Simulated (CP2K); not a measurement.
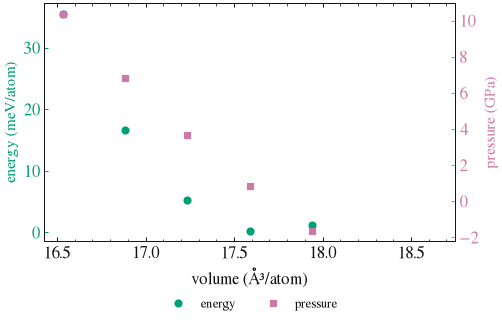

Plotted: energy and pressure against volume for TiAu, space group P-6m2 (No. 187).

Cell as given: a = 2.986 Å, b = 2.986 Å, c = 4.554 Å, α = 90.00°, β = 90.00°, γ = 120.00°; 2 atoms.

Calculation (CP2K 2026.2): DFT in Gaussian orbitals with a plane-wave density, no spin polarisation; energies at scaled volumes of the given cell, shape and fractions fixed, counted from the fit's minimum, third-order Birch-Murnaghan fit. Level: PBE.

- k mesh: 10×10×6
- occupations: Fermi–Dirac
- smearing width: 0.05 eV
- potentials: GTH PBE with UZH TZVP basis
- density cutoff: 6803 eV
- program settings: ngrids 4, basis sets Au TZVP-MOLOPT-PBE-GTH-q11, basis sets Ti TZVP-MOLOPT-PBE-GTH-q12, cutoff ry 500 Ry, rel cutoff ry 60 Ry

The points at volume 18.29 Å³/atom and 18.64 Å³/atom are left out of the plot. What values does the calculation give there?

| volume (Å³/atom) | energy (meV/atom) | pressure (GPa) |
| --- | --- | --- |
| 18.29 | 7.26 | −3.84 |
| 18.64 | 17.90 | −5.81 |

Note: spin-orbit coupling left out, heavy elements; shape and atomic fractions are frozen while scaling, which makes layered, chain and framework solids too stiff.

Time and hardware: the PBE equation of state behind this (2 atoms in its input) took 12 min of wall time on one thread of Intel Xeon 6975P-C (Granite Rapids). The host was shared, so the time is rough.
